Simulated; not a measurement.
**Ga2O3 (C2/m): single point in Python**

What energy and properties does Ga2O3 (C2/m) have at the given structure? The task is a single point, for Ga2O3 (C2/m).

Computed with an electronic-structure code, driven from Python. Level of theory: DFT PBE, plane waves, PAW.

## (1) Starting point

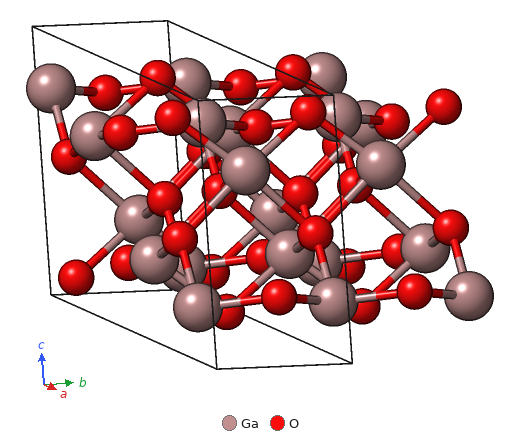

The structure that the script starts from, seen slightly off an axis (gallium pink, oxygen red). 1×2×1 cells are drawn. The cell is the conventional one. Atoms on cell faces are repeated.

No structure file is read: the coordinates are typed or built in the script.

## (2) Script

ga2o3.py

```python
# -*- coding: utf-8 -*-
"""Self-consistent field of Ga2O3 at the given structure."""

import dft as az
from pymatgen.core import Structure

lattice = az.Lattice.of(
    (6.107, -1.51855, 0.0),
    (6.107, 1.51855, 0.0),
    (-1.38599, 0.0, 5.63001),
)
sites = [
    ("Ga", (0.0905, 0.0905, 0.7946)),
    ("Ga", (0.9095, 0.9095, 0.2054)),
    ("Ga", (0.65866, 0.65866, 0.31402)),
    ("Ga", (0.34134, 0.34134, 0.68598)),
    ("O", (0.1645, 0.1645, 0.1098)),
    ("O", (0.8355, 0.8355, 0.8902)),
    ("O", (0.1733, 0.1733, 0.5632)),
    ("O", (0.8267, 0.8267, 0.4368)),
    ("O", (0.4959, 0.4959, 0.2566)),
    ("O", (0.5041, 0.5041, 0.7434)),
]
cell = az.Crystal(lattice=lattice)
for symbol, position in sites:
    cell = cell.atom(symbol, position)

# the calculation
model = cell.calculation()
model = model.functional("PBE")
model = model.basis(550).kpoints(6, 6, 4)
model = model.occupations("Fixed")
done = model.run(threads=1)
summary = done.report

energy = summary["free_energy_ev"]
print("Ga2O3: {:.6f} eV = {:.6f} Ry = {:.6f} Ha".format(energy, energy / 13.605693, energy / 27.211386))
print("Fermi level {:.4f} eV, {} k-points, {} symmetry operations".format(summary["fermi_energy_ev"], summary["n_kpoints"], summary["n_symmetry_ops"]))

terms = summary["components"]
print({name: round(terms[name], 3) for name in ("e_kinetic", "e_hartree", "e_xc", "e_local", "e_nonlocal", "e_ewald", "e_paw") if name in terms})

final = Structure(done.lattice.cell_ang, [s.symbol for s in done.lattice.sites], [s.position_frac for s in done.lattice.sites])
print(final)
```

## (3) Running it

Started as:

```
$ python ga2o3.py
```

Log:

```text
Ga2O3: -18540.018239 eV = -1362.666219 Ry = -681.333110 Ha
Fermi level 8.2152 eV, 47 k-points, 4 symmetry operations
{'e_kinetic': 1521.48, 'e_hartree': 4086.176, 'e_xc': -713.077, 'e_local': -9089.897, 'e_nonlocal': 2024.484, 'e_ewald': -7424.773, 'e_paw': -8944.415}
Full Formula (Ga4 O6)
Reduced Formula: Ga2O3
abc   :   6.292968   6.292968   5.798101
angles: 103.413550 103.413550  27.927628
pbc   :       True       True       True
Sites (10)
  #  SP          a        b        c
---  ----  -------  -------  -------
  0  Ga    0.0905   0.0905   0.7946
  1  Ga    0.9095   0.9095   0.2054
  2  Ga    0.65866  0.65866  0.31402
  3  Ga    0.34134  0.34134  0.68598
  4  O     0.1645   0.1645   0.1098
  5  O     0.8355   0.8355   0.8902
  6  O     0.1733   0.1733   0.5632
  7  O     0.8267   0.8267   0.4368
  8  O     0.4959   0.4959   0.2566
  9  O     0.5041   0.5041   0.7434
```

It took 12 s on 1 thread of Intel Xeon 6975P-C (Granite Rapids), shared host; peak memory 0.64 GiB.

## (4) Size and end state of the run

From the engine's report, whether the script printed it or not:

| item | value |
| --- | --- |
| SCF cycles in all | 7 |
| k-points solved | 47 |
| plane waves | 3041 |
| bands | 54 |
| valence electrons | 88 |
| free energy (eV) | -18540.01824 |
| Fermi level (eV) | 8.215 |
| lowest empty less highest filled level on the mesh, by band count (eV) | 2.444 |

## (5) Again, from the shell

Run from a file, the same calculation prints its log.

input.yaml

```yaml
crystal:
  lattice:
    - [6.107, -1.51855, 0.0]
    - [6.107, 1.51855, 0.0]
    - [-1.38599, 0.0, 5.63001]
  atoms:
    - { symbol: Ga, position: [0.0905, 0.0905, 0.7946] }
    - { symbol: Ga, position: [0.9095, 0.9095, 0.2054] }
    - { symbol: Ga, position: [0.65866, 0.65866, 0.31402] }
    - { symbol: Ga, position: [0.34134, 0.34134, 0.68598] }
    - { symbol: O, position: [0.1645, 0.1645, 0.1098] }
    - { symbol: O, position: [0.8355, 0.8355, 0.8902] }
    - { symbol: O, position: [0.1733, 0.1733, 0.5632] }
    - { symbol: O, position: [0.8267, 0.8267, 0.4368] }
    - { symbol: O, position: [0.4959, 0.4959, 0.2566] }
    - { symbol: O, position: [0.5041, 0.5041, 0.7434] }
basis:
  ecutwfc: 550.0
kpoints:
  mp_grid: { grid: [6, 6, 4] }
hamiltonian:
  xc: pbe
scf:
  occupations: { method: fixed }
```

Started as:

```
$ dft run input.yaml --threads 1 --pin off --max-ram 3072MiB --backend cpu --events-out ev --progress --plain --runs-dir out
```

Log, cut to the lines that bear on the results:

```text
Warning: RAYON_NUM_THREADS=1 ignored (pool sized by the plan → 1); use --threads N
[...]
Pseudopotentials: kind: paw
Pseudopotential: Ga, paw, valence charge 13, recommended cutoff 420 eV (normal), Ga.paw
Pseudopotential: O, paw, valence charge 6, recommended cutoff 420 eV (normal), O.paw
Functional definition: PBE
[...]
Crystal: 10 atoms, lattice volume = 104.423 Å³
Basis set: ecut = 550 eV, 3041 PW (Γ), FFT grids on a1−a2, a2, a3
Bands: 54, of which v1, the nominal top of the filled ones, is band 44 counted from 1 (43 counted from 0)
Symmetry: 4 space group operations
Space group: C2/m (ITA 12), of the structure as read, at distance tolerance 4.7e-5 Å
k-points: 47 of 144
[...]
SCF iter   1: F=—  HF=-18540.017084 eV  |F-HF|=—  |Δ(HF+E_count)|=         —  Δρ=1.57e-3  dr2=6.50e-4  ethr=1.77e-3  ⟨swp⟩=4.8  Hψ=7911  notcnv=0  defer=374
[...]
SCF iter   7: F=-18540.018239 eV  HF=-18540.018239 eV  |F-HF|=3.04e-9  |Δ(HF+E_count)|=   5.50e-8  Δρ=4.98e-6  dr2=2.06e-8  ethr=1.19e-10  ⟨swp⟩=3.0  Hψ=5822  notcnv=0
[...]
SCF converged after 7 iterations
Free energy (F): -18540.018239 eV
[...]
E sigma→0 (E₀):  -18540.018239 eV
Fermi energy:    8.215240 eV
[...]
```

Run time: 11 s. Hardware: 1 thread of Intel Xeon 6975P-C (Granite Rapids), shared host; peak memory 0.58 GiB.

Script and command line differ by 0.000 meV in the energy.

## (6) What came out

| quantity | value |
| --- | --- |
| free energy | -18540.0182 eV (-1854.0018 eV/atom) |
| gap on the mesh | 2.44 eV |

What this shows: On the mesh the gap is 2.44 eV; the true edges may lie between its points. Expect the measured gap to be wider: this rung tends to fall short. Notes:
- Total energies depend on the potentials; only differences at equal settings carry meaning. A total without «per atom» is that of the cell as typed.
- The energy terms are those on the plane-wave grid, with the one-centre PAW part apart; the terms shown are only some of the summands, so they needn't add up to F.
- The Fermi level of a run with fixed occupations marks the highest occupied state on its mesh, not mid-gap.
- Only differences from the Fermi energy are physical; the zero of the scale is a convention.
- The structure is a deposited one; the phase is the one named, whichever is stable at ambient conditions.
